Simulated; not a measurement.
# Charge state +1 of I_C in SiC (F-43m)

Wanted: the geometry of I_C at charge +1 in SiC (F-43m), and the states that it brings. We take a cell of 54 host atoms with 1 C taken out and 1 I put in.

Main program and level: unnamed code; plane-wave PAW DFT, r2SCAN; relaxation and single points of a defect supercell at fixed charge in a uniform background.

### Step 1. Set-up

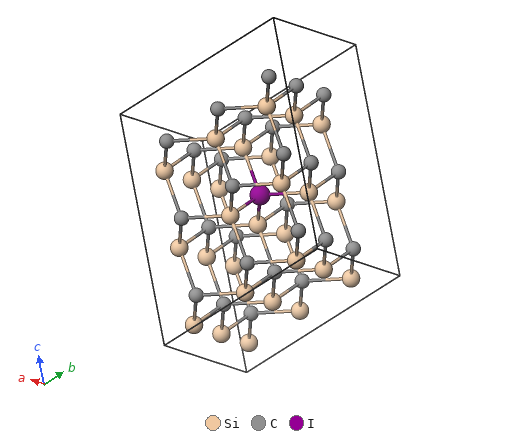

Start, viewed slightly off an axis; silicon light orange, carbon grey, iodine purple.

The cell holds 54 atoms: 27 Si, 26 C and 1 I. Its edges and angles: a = 9.242 Å, b = 9.242 Å, c = 9.242 Å, α = 60.0°, β = 60.0°, γ = 60.0°. It derives from SiC (space group F-43m). Nearest the centre at fractional (0.417, 0.417, 0.417): I28 at 0.00 Å, Si29 at 1.89 Å, Si33 at 1.89 Å, Si45 at 1.89 Å, Si27 at 1.89 Å, C46 at 3.08 Å, C34 at 3.08 Å, C16 at 3.08 Å. The cell carries charge +1.

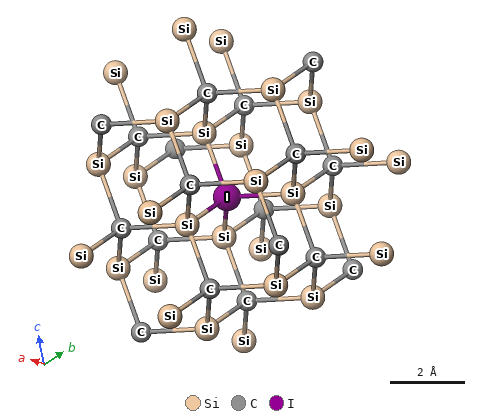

The atoms within 5 Å of the centre.

Known beforehand: the electronic dielectric constant, 7.06, and the static one, 10.43, computed on the host (DFPT, PBEsol, on the r2SCAN cell), and a cell off the functional's own equilibrium shifts the ionic part.

The cell's shortest repeat is 9.2 Å.

### Step 2. Relaxation, r2SCAN

Each atom starts 0.05 Å or so off its site in a random direction: a symmetric start keeps its symmetry, and would miss off-centre moves and Jahn–Teller distortions. Forces are taken on a 2×2×2 shifted mesh. The cell holds 1 electron fewer than the neutral one, with a uniform background that keeps it neutral on the whole.

File qp1.relax/input.yaml:

```yaml
crystal:
  lattice:
    - [0.0, 6.53488873, 6.53488873]
    - [6.53488873, 0.0, 6.53488873]
    - [6.53488873, 6.53488873, 0.0]
  atoms:
    - { symbol: Si, position: [0.0, 0.0, 0.0] }
    - { symbol: C, position: [0.08333333, 0.08333333, 0.08333333] }
    - { symbol: Si, position: [0.0, 0.0, 0.33333333] }
    - { symbol: C, position: [0.08333333, 0.08333333, 0.41666667] }
    - { symbol: Si, position: [0.0, 0.0, 0.66666667] }
    - { symbol: C, position: [0.08333333, 0.08333333, 0.75] }
    - { symbol: Si, position: [0.0, 0.33333333, 0.0] }
    - { symbol: C, position: [0.08333333, 0.41666667, 0.08333333] }
    - { symbol: Si, position: [0.0, 0.33333333, 0.33333333] }
    - { symbol: C, position: [0.08333333, 0.41666667, 0.41666667] }
    - { symbol: Si, position: [0.0, 0.33333333, 0.66666667] }
    - { symbol: C, position: [0.08333333, 0.41666667, 0.75] }
    - { symbol: Si, position: [0.0, 0.66666667, 0.0] }
    - { symbol: C, position: [0.08333333, 0.75, 0.08333333] }
    - { symbol: Si, position: [0.0, 0.66666667, 0.33333333] }
    - { symbol: C, position: [0.08333333, 0.75, 0.41666667] }
    - { symbol: Si, position: [0.0, 0.66666667, 0.66666667] }
    - { symbol: C, position: [0.08333333, 0.75, 0.75] }
    - { symbol: Si, position: [0.33333333, 0.0, 0.0] }
    - { symbol: C, position: [0.41666667, 0.08333333, 0.08333333] }
    - { symbol: Si, position: [0.33333333, 0.0, 0.33333333] }
    - { symbol: C, position: [0.41666667, 0.08333333, 0.41666667] }
    - { symbol: Si, position: [0.33333333, 0.0, 0.66666667] }
    - { symbol: C, position: [0.41666667, 0.08333333, 0.75] }
    - { symbol: Si, position: [0.33333333, 0.33333333, 0.0] }
    - { symbol: C, position: [0.41666667, 0.41666667, 0.08333333] }
    - { symbol: Si, position: [0.33333333, 0.33333333, 0.33333333] }
    - { symbol: I, position: [0.41666667, 0.41666667, 0.41666667] }
    - { symbol: Si, position: [0.33333333, 0.33333333, 0.66666667] }
    - { symbol: C, position: [0.41666667, 0.41666667, 0.75] }
    - { symbol: Si, position: [0.33333333, 0.66666667, 0.0] }
    - { symbol: C, position: [0.41666667, 0.75, 0.08333333] }
    - { symbol: Si, position: [0.33333333, 0.66666667, 0.33333333] }
    - { symbol: C, position: [0.41666667, 0.75, 0.41666667] }
    - { symbol: Si, position: [0.33333333, 0.66666667, 0.66666667] }
    - { symbol: C, position: [0.41666667, 0.75, 0.75] }
    - { symbol: Si, position: [0.66666667, 0.0, 0.0] }
    - { symbol: C, position: [0.75, 0.08333333, 0.08333333] }
    - { symbol: Si, position: [0.66666667, 0.0, 0.33333333] }
    - { symbol: C, position: [0.75, 0.08333333, 0.41666667] }
    - { symbol: Si, position: [0.66666667, 0.0, 0.66666667] }
    - { symbol: C, position: [0.75, 0.08333333, 0.75] }
    - { symbol: Si, position: [0.66666667, 0.33333333, 0.0] }
    - { symbol: C, position: [0.75, 0.41666667, 0.08333333] }
    - { symbol: Si, position: [0.66666667, 0.33333333, 0.33333333] }
    - { symbol: C, position: [0.75, 0.41666667, 0.41666667] }
    - { symbol: Si, position: [0.66666667, 0.33333333, 0.66666667] }
    - { symbol: C, position: [0.75, 0.41666667, 0.75] }
    - { symbol: Si, position: [0.66666667, 0.66666667, 0.0] }
    - { symbol: C, position: [0.75, 0.75, 0.08333333] }
    - { symbol: Si, position: [0.66666667, 0.66666667, 0.33333333] }
    - { symbol: C, position: [0.75, 0.75, 0.41666667] }
    - { symbol: Si, position: [0.66666667, 0.66666667, 0.66666667] }
    - { symbol: C, position: [0.75, 0.75, 0.75] }
  host:
    repeats: [3, 3, 3]
    atoms:
      - { symbol: Si, position: [0.0, 0.0, 0.0] }
      - { symbol: C, position: [0.25, 0.25, 0.25] }
total_charge: 1
basis:
  ecutwfc: 500
  xc_grid: 2
hamiltonian:
  xc: r2scan
  pseudopotentials: { kind: paw, paw: { folder: soft_1 } }
kpoints:
  mp_grid: { grid: [2, 2, 2], shift: [0.5, 0.5, 0.5] }
scf:
  occupations: { method: fixed }
  max_iter: 80
output:
  forces: true
  charged_corrections:
    epsilon: 7.06
    static_epsilon: 10.43
    defect_position: [0.416667, 0.416667, 0.416667]
relax:
  f_tol: 0.02
  max_steps: 80
  random_displacement: { amplitude: 0.05, seed: 897 }
checkpoint:
  write: "../qp1.relax.run"
  compress: false
  write_wavefunctions: true
  write_every: 100000
```

Launch:

```sh
dft run input.yaml --threads 4 --pin off --max-ram 7536MiB --backend cpu --events-out ev --progress --plain --runs-dir out
```

Numbers of over 12 decimals in the logs are rounded to 6 here.

Output:

```text
[... repeated set-up lines and file paths are left out, and long positions are rounded to six places ...]
Engine: dft, aarch64-unknown-linux-gnu
Pseudopotentials: kind: paw
Pseudopotential: Si, paw, valence charge 4, recommended cutoff 500 eV (meta_gga), soft_1/Si.paw
Pseudopotential: C, paw, valence charge 4, recommended cutoff 500 eV (meta_gga), soft_1/C.paw
Pseudopotential: I, paw, valence charge 17, recommended cutoff 500 eV (meta_gga), soft_1/I.paw
Functional definition: r2SCAN
  parameter k0 = 0.174
  parameter k1 = 0.065
  parameter a1 = 4.9479
  exchange = r2scan_x(k0 = k0, k1 = k1, a1 = a1)
  correlation = r2scan_c
Crystal: 54 atoms, lattice volume = 558.142 Å³
Basis set: ecut = 500 eV, 14163 PW (Γ), exchange–correlation on 144×144×144 points (8 copies of the dense FFT grid, shifted against one another)
Bands: 168, of which v1, the nominal top of the filled ones, is band 114 counted from 1 (113 counted from 0)
Symmetry: 1 space group operations
k-points: 4 of 8 (time reversal used)
Non-local potential: Si, projectors of the file, l = 0: 2, l = 1: 2, l = 2: 1
Non-local potential: C, projectors of the file, l = 0: 2, l = 1: 2, l = 2: 1
Non-local potential: I, projectors of the file, l = 0: 2, l = 1: 2, l = 2: 2, l = 3: 1
PAW form: soft (Blöchl's): semilocal exchange-correlation on the pseudo side does not see the compensation charge
PAW frozen core: Si, regenerated for the run's functional (the file was generated under x = pbe(κ = 0.804, μ = 0.219515), c = pbe(β = 0.066725))
PAW frozen core: C, regenerated for the run's functional (the file was generated under x = pbe(κ = 0.804, μ = 0.219515), c = pbe(β = 0.066725))
PAW frozen core: I, regenerated for the run's functional (the file was generated under x = pbe(κ = 0.804, μ = 0.219515), c = pbe(β = 0.066725))
PAW one-centre angular grid: Si, 302 points (default); XC on 160 Gauss nodes
PAW one-centre angular grid: C, 302 points (default); XC on 219 of its mesh's 2255 points in the sphere
PAW one-centre angular grid: I, 590 points (default); XC on 160 Gauss nodes
Initial density: superposition of atomic densities (chi_scale 0.1, normalization cell, long waves kept (reshape's long-wave potential 0.11 eV rms))
Initial wavefunctions: pseudopotential atomic-orbital guess
Functional: x = r2scan, c = r2scan; τ floored in thin density (d = 2e-4 eV/Å³)
SCF iter   1: F=—  HF=-31358.780423 eV  |F-HF|=—  |Δ(HF+E_count)|=         —  Δρ=1.36e-1  dr2=1.48e2  dr2_τ=1.40e1  ethr=3.10e-3  ⟨swp⟩=5.8  Hψ=2337  notcnv=0  defer=206
preconditioner: auto → Resta (q_TF=auto, 2.350 Å⁻¹)  ε∞=3.9  [insulator: Δε(μ)=0.165 eV  Ē_g=13.679 eV  n_scr=112 (ndim 8)  ℏωp=23.2 eV  f_vac=0.000  ε∞_Penn≈3.9]
SCF iter   2: F=—  HF=-31322.377035 eV  |F-HF|=—  |Δ(HF+E_count)|=    3.64e1  Δρ=5.00e-2  dr2=1.38e1  dr2_τ=1.57e0  ethr=3.10e-3  ⟨swp⟩=5.2  Hψ=1499  notcnv=0  defer=205
SCF iter   3: F=—  HF=-31322.640764 eV  |F-HF|=—  |Δ(HF+E_count)|=   2.64e-1  Δρ=1.96e-2  dr2=1.41e0  dr2_τ=4.16e-2  ethr=3.10e-3  ⟨swp⟩=4.0  Hψ=1109  notcnv=0  defer=205
SCF iter   4: F=—  HF=-31322.940274 eV  |F-HF|=—  |Δ(HF+E_count)|=   3.00e-1  Δρ=1.91e-3  dr2=2.19e-2  dr2_τ=1.98e-3  ethr=6.19e-4  ⟨swp⟩=3.0  Hψ=991  notcnv=0  defer=208
SCF iter   5: F=—  HF=-31322.943157 eV  |F-HF|=—  |Δ(HF+E_count)|=   2.88e-3  Δρ=5.59e-4  dr2=3.64e-3  dr2_τ=1.76e-4  ethr=9.60e-6  ⟨swp⟩=4.2  Hψ=950  notcnv=0  defer=208
SCF iter   6: F=—  HF=-31322.942858 eV  |F-HF|=—  |Δ(HF+E_count)|=   2.98e-4  Δρ=1.65e-4  dr2=1.00e-4  dr2_τ=4.91e-6  ethr=1.60e-6  ⟨swp⟩=3.8  Hψ=1127  notcnv=0  defer=208
SCF iter   7: F=—  HF=-31322.942922 eV  |F-HF|=—  |Δ(HF+E_count)|=   6.32e-5  Δρ=4.05e-5  dr2=1.12e-5  dr2_τ=8.51e-7  ethr=4.41e-8  ⟨swp⟩=2.2  Hψ=942  notcnv=0  defer=208
SCF iter   8: F=-31322.942921 eV  HF=-31322.942922 eV  |F-HF|=8.15e-7  |Δ(HF+E_count)|=   4.78e-7  Δρ=1.30e-5  dr2=1.34e-6  dr2_τ=1.52e-7  ethr=4.39e-9  ⟨swp⟩=5.8  Hψ=2219  notcnv=0
SCF 1 converged in 8 iterations: F = -31322.942921 eV  dr2 = 1.34e-6
  greatest PAW one-centre occupation: 1.000 electrons in one spin orbital (limit 2), on the I atom at site 27 (counted from 0), in its partial waves of l = 2
relax step   1: F+E_penalty+E_count = -31322.94292118 eV  Δ(F+E_penalty+E_count) = +0.000e0 eV  max|allowed force component| = 1.832e1 eV/Å  Δτ_max = 0.0000 Å  (8 SCF iters, dr2 threshold 1.00e-5 eV, accepted)
[... the SCF cycles and remarks between the steps are left out from here to the last step ...]
relax step   2: F+E_penalty+E_count = -31336.06305806 eV  Δ(F+E_penalty+E_count) = -1.312e1 eV  max|allowed force component| = 8.053e0 eV/Å  Δτ_max = 0.1949 Å  (5 SCF iters, dr2 threshold 1.00e-4 eV, accepted)
relax step   3: F+E_penalty+E_count = -31342.79598727 eV  Δ(F+E_penalty+E_count) = -6.733e0 eV  max|allowed force component| = 2.695e0 eV/Å  Δτ_max = 0.1968 Å  (6 SCF iters, dr2 threshold 1.00e-4 eV, accepted)
relax step   4: F+E_penalty+E_count = -31344.09211041 eV  Δ(F+E_penalty+E_count) = -1.296e0 eV  max|allowed force component| = 3.572e-1 eV/Å  Δτ_max = 0.2000 Å  (6 SCF iters, dr2 threshold 1.00e-4 eV, accepted)
relax step   5: F+E_penalty+E_count = -31344.12065926 eV  Δ(F+E_penalty+E_count) = -2.855e-2 eV  max|allowed force component| = 3.135e-1 eV/Å  Δτ_max = 0.0612 Å  (6 SCF iters, dr2 threshold 7.98e-6 eV, accepted)
relax step   6: F+E_penalty+E_count = -31344.14649218 eV  Δ(F+E_penalty+E_count) = -2.583e-2 eV  max|allowed force component| = 4.482e-2 eV/Å  Δτ_max = 0.0162 Å  (5 SCF iters, dr2 threshold 6.14e-6 eV, accepted)
relax step   7: F+E_penalty+E_count = -31344.14713116 eV  Δ(F+E_penalty+E_count) = -6.390e-4 eV  max|allowed force component| = 4.203e-2 eV/Å  Δτ_max = 0.0064 Å  (5 SCF iters, accepted)
relax step   8: F+E_penalty+E_count = -31344.14729789 eV  Δ(F+E_penalty+E_count) = -1.667e-4 eV  max|allowed force component| = 1.440e-2 eV/Å  Δτ_max = 0.0019 Å  (4 SCF iters, accepted)
relax step   9: F+E_penalty+E_count = -31344.14749206 eV  Δ(F+E_penalty+E_count) = -1.942e-4 eV  max|allowed force component| = 1.877e-2 eV/Å  Δτ_max = 0.0048 Å  (5 SCF iters, accepted)
relax step  10: F+E_penalty+E_count = -31344.14799456 eV  Δ(F+E_penalty+E_count) = -5.025e-4 eV  max|allowed force component| = 5.731e-2 eV/Å  Δτ_max = 0.0144 Å  (6 SCF iters, accepted)
relax step  11: F+E_penalty+E_count = -31344.12713852 eV  Δ(F+E_penalty+E_count) = +2.086e-2 eV  max|allowed force component| = 3.665e-1 eV/Å  Δτ_max = 0.1019 Å  (6 SCF iters, dr2 threshold 3.28e-6 eV, rejected (line search))
relax step  12: F+E_penalty+E_count = -31344.14860767 eV  Δ(F+E_penalty+E_count) = -6.131e-4 eV  max|allowed force component| = 6.972e-2 eV/Å  Δτ_max = 0.0073 Å  (8 SCF iters, accepted)
relax step  13: F+E_penalty+E_count = -31344.14936833 eV  Δ(F+E_penalty+E_count) = -7.607e-4 eV  max|allowed force component| = 7.983e-2 eV/Å  Δτ_max = 0.0084 Å  (4 SCF iters, dr2 threshold 4.86e-6 eV, accepted)
relax step  14: F+E_penalty+E_count = -31344.15014682 eV  Δ(F+E_penalty+E_count) = -7.785e-4 eV  max|allowed force component| = 8.836e-2 eV/Å  Δτ_max = 0.0076 Å  (4 SCF iters, dr2 threshold 6.37e-6 eV, accepted)
relax step  15: F+E_penalty+E_count = -31343.95591411 eV  Δ(F+E_penalty+E_count) = +1.942e-1 eV  max|allowed force component| = 8.889e-1 eV/Å  Δτ_max = 0.1957 Å  (6 SCF iters, dr2 threshold 7.81e-6 eV, rejected (line search))
relax step  16: F+E_penalty+E_count = -31344.15156246 eV  Δ(F+E_penalty+E_count) = -1.416e-3 eV  max|allowed force component| = 6.462e-2 eV/Å  Δτ_max = 0.0065 Å  (8 SCF iters, accepted)
relax step  17: F+E_penalty+E_count = -31344.13568062 eV  Δ(F+E_penalty+E_count) = +1.588e-2 eV  max|allowed force component| = 2.093e-1 eV/Å  Δτ_max = 0.0696 Å  (6 SCF iters, dr2 threshold 2.23e-6 eV, rejected (line search))
relax step  18: F+E_penalty+E_count = -31344.14786506 eV  Δ(F+E_penalty+E_count) = +3.697e-3 eV  max|allowed force component| = 2.223e-1 eV/Å  Δτ_max = 0.0348 Å  (7 SCF iters, rejected (line search))
relax step  19: F+E_penalty+E_count = -31344.15391673 eV  Δ(F+E_penalty+E_count) = -2.354e-3 eV  max|allowed force component| = 2.603e-2 eV/Å  Δτ_max = 0.0169 Å  (6 SCF iters, accepted)
relax step  20: F+E_penalty+E_count = -31344.15368623 eV  Δ(F+E_penalty+E_count) = +2.305e-4 eV  max|allowed force component| = 5.568e-2 eV/Å  Δτ_max = 0.0044 Å  (5 SCF iters, rejected (line search))
relax step  21: F+E_penalty+E_count = -31344.15414908 eV  Δ(F+E_penalty+E_count) = -2.323e-4 eV  max|allowed force component| = 1.035e-2 eV/Å  Δτ_max = 0.0021 Å  (5 SCF iters, accepted)
SCF iter   1: F=—  HF=-31344.154538 eV  |F-HF|=—  |Δ(HF+E_count)|=         —  Δρ=2.96e-4  dr2=1.03e-3  dr2_τ=2.09e-4  ethr=4.11e-6  ⟨swp⟩=6.0  Hψ=1338  notcnv=0  defer=208
SCF iter   2: F=—  HF=-31344.154468 eV  |F-HF|=—  |Δ(HF+E_count)|=   7.06e-5  Δρ=1.32e-4  dr2=1.17e-4  dr2_τ=2.12e-6  ethr=4.53e-7  ⟨swp⟩=2.8  Hψ=1094  notcnv=0  defer=208
SCF iter   3: F=—  HF=-31344.154458 eV  |F-HF|=—  |Δ(HF+E_count)|=   9.69e-6  Δρ=4.95e-5  dr2=1.28e-5  dr2_τ=3.45e-7  ethr=5.15e-8  ⟨swp⟩=2.0  Hψ=938  notcnv=0  defer=208
SCF iter   4: F=—  HF=-31344.154240 eV  |F-HF|=—  |Δ(HF+E_count)|=   2.18e-4  Δρ=1.15e-5  dr2=5.94e-7  dr2_τ=2.08e-8  ethr=5.62e-9  ⟨swp⟩=2.2  Hψ=919  notcnv=0  defer=208
SCF iter   5: F=-31344.154240 eV  HF=-31344.154240 eV  |F-HF|=2.07e-8  |Δ(HF+E_count)|=   3.96e-7  Δρ=2.99e-6  dr2=4.76e-8  dr2_τ=1.61e-9  ethr=4.39e-11  ⟨swp⟩=5.8  Hψ=2367  notcnv=0
SCF 22 converged in 5 iterations: F = -31344.154240 eV  dr2 = 4.76e-8
relax step  22: F+E_penalty+E_count = -31344.15424047 eV  Δ(F+E_penalty+E_count) = -9.139e-5 eV  max|allowed force component| = 5.858e-3 eV/Å  Δτ_max = 0.0065 Å  (5 SCF iters, accepted)
NSCF: frozen V_eff on 4 k-points
the band table was solved once a step of the walk had ended and its energy, with any forces and stress, was formed, with the checks that follow a solve (3879 applications of the Hamiltonian). They found nothing against the state; [...]
iter 1 solved again at ethr=2.09e-11 eV; its pass at ethr=3.10e-3 eV (dr2=4.77e-8 eV) is discarded
SCF iter   1: F=—  HF=-31344.154240 eV  |F-HF|=—  |Δ(HF+E_count)|=         —  Δρ=2.99e-6  dr2=4.76e-8  dr2_τ=1.61e-9  ethr=2.09e-11  ⟨swp⟩=1.0  Hψ=1880  notcnv=0
SCF iter   2: F=-31344.154240 eV  HF=-31344.154240 eV  |F-HF|=1.31e-8  |Δ(HF+E_count)|=   1.65e-8  Δρ=1.88e-6  dr2=1.73e-8  dr2_τ=2.00e-10  ethr=2.09e-11  ⟨swp⟩=4.0  Hψ=1584  notcnv=0
SCF 23 converged in 2 iterations: F = -31344.154240 eV  dr2 = 1.73e-8
NSCF: frozen V_eff on 4 k-points
the band table was solved once a step of the walk had ended and its energy, with any forces and stress, was formed, with the checks that follow a solve (2592 applications of the Hamiltonian). They found nothing against the state; [...]
SCF converged after 2 iterations
Free energy (F): -31344.154240 eV
Harris-Foulkes:  -31344.154240 eV  (|F-HF|=1.31e-8)
Internal energy: -31344.154240 eV  (E = F + TS)
E sigma→0 (E₀):  -31344.154240 eV
Fermi energy:    11.651543 eV
--- Per-component energies (eV) ---
  E_band       = 432.643113
  E_kinetic    = 3704.800243
  E_local      = -4619.768267  (includes V_loc(G=0)·N_el)
  E_nonlocal   = 1285.666427
  E_hartree    = 1869.727624
  E_xc         = -2795.994754
  E_vxc        = -3240.273602  (∫ρ·V_xc dr)
  E_paw        = -21443.764762  (= ΣΔE_a)
  E_vpaw       = -589.024428  (= ΣTr[D̂ρ^β])
  E_aug_tail   = -0.000245  (compensation charges beyond the density's cutoff)
  E_vtau       = 151.788013  (kinetic-family band-sum trace: ∫τ·v_τ [+ j·A + Jᵃ·Aᵃ] dr)
  E_ewald      = -9342.185782
  E_core_change = -2.634724  (= ΣΔE_core)
  E_smearing   = -0.000000  (= −TS)
  E_closure    = 0.000000  (closes the sum)
  E_deformation_potential = 18.683905  (in the stress; not in F)
  Σ components = -31344.154240   (vs F -31344.154240, Δ=0.00e0)
--- Forces (eV/Å), atoms counted from 1 ---
  atom   1  Si    -0.00002359     0.00074531    -0.00007504
  atom   2  C      0.00115462     0.00009852     0.00053877
  [... 9 atoms left out ...]
  atom  12  C     -0.00063241     0.00251091     0.00129556
  [... 3 atoms left out ...]
  atom  16  C     -0.00069169     0.00116903     0.00345472
  [... 10 atoms left out ...]
  atom  27  Si    -0.00452618    -0.00362949    -0.00289337
  atom  28  I     -0.00019385    -0.00443368    -0.00579473
  atom  29  Si    -0.00094663    -0.00267799     0.00065857
  atom  30  C      0.00042974     0.00136969     0.00005739
  [... 2 atoms left out ...]
  atom  33  Si    -0.00259195     0.00109394    -0.00423143
  atom  34  C      0.00125005    -0.00029914     0.00170901
  [... 10 atoms left out ...]
  atom  45  Si     0.00042680     0.00007831     0.00058793
  atom  46  C      0.00153409     0.00075235     0.00092607
  [... 8 atoms left out ...]
  max |Σ_I F_I| component: 2.08e-3 eV/Å
--- Charged-cell corrections in eV (Makov–Payne, q = +1.000 e, ε = 10.430) ---
  F (periodic)     = -31344.154240  (uncorrected; the corrections below are reported, never added to it)
  E_corr1          = +0.242156  (monopole, q²α_M/2εL)
  F Makov-Payne    = -31343.912084  (F + E_corr1; no measured alignment; for a localised charge, not one spread in a band: unchecked)
  no potential alignment in this run, which stands beside a crystal: run the host's input off dft write-host-input, and read the two finished runs by dft place-levels (neither reads a slab, a wire or a sheet, whose cell leaves a vacuum)
--- Band table (eV) ---
  k-point 0: bands = ["-37.2979", "-37.2978", "-37.2659", "-37.2614", [... 160 left out ...] "18.4438", "18.6555", "18.9206", "18.9359"]
  k-point 1: bands = ["-37.2979", "-37.2978", "-37.2659", "-37.2614", [... 160 left out ...] "18.5993", "18.6336", "18.7349", "18.7959"]
  [... further k-points left out ...]
--- Relaxed structure (22 steps of the walk, 17 accepted, 0 SCFs on fresh bases) ---
  F+E_penalty+E_count = -31344.15424047 eV   max|allowed force component| = 5.858e-3 eV/Å
  atoms:
    - { symbol: Si, position: [-0.000387, -0.000442, 0.000579] }
    - { symbol: C, position: [0.084540, 0.081506, 0.082532] }
    [... 9 atoms left out ...]
    - { symbol: C, position: [0.076891, 0.417613, 0.754738] }
    [... 3 atoms left out ...]
    - { symbol: C, position: [0.076883, 0.753716, 0.418645] }
    [... 10 atoms left out ...]
    - { symbol: Si, position: [0.310784, 0.313149, 0.314183] }
    - { symbol: I, position: [0.426781, 0.413180, 0.414157] }
    - { symbol: Si, position: [0.310686, 0.313360, 0.729357] }
    - { symbol: C, position: [0.417056, 0.417348, 0.754205] }
    [... 2 atoms left out ...]
    - { symbol: Si, position: [0.310667, 0.728387, 0.314374] }
    - { symbol: C, position: [0.417061, 0.753179, 0.418375] }
    [... 10 atoms left out ...]
    - { symbol: Si, position: [0.753188, 0.304110, 0.305145] }
    - { symbol: C, position: [0.750940, 0.419520, 0.420551] }
    [... 8 atoms left out ...]
```

Run time: 7.8 min. Hardware: 4 threads of Arm Neoverse V1, shared host; peak memory 2.9 GiB.

[end of part 1 of 2]

[Logs are printed without paths, hosts, clocks, repeated set-up lines and the standing remarks that a program may print on its own settings, such as how far it seeks lower states.]

[Hosts, paths, dates, database ids (printed as entryN), source tags and the programs' standing remarks are cut or masked in the printed files.]

[A defect's name tells the site on which it was built; relaxed atoms can leave that site.]

[For some hosts the program warned that the k-mesh of the response run may be too coarse for force constants and the static dielectric constant; such warnings are not shown here.]
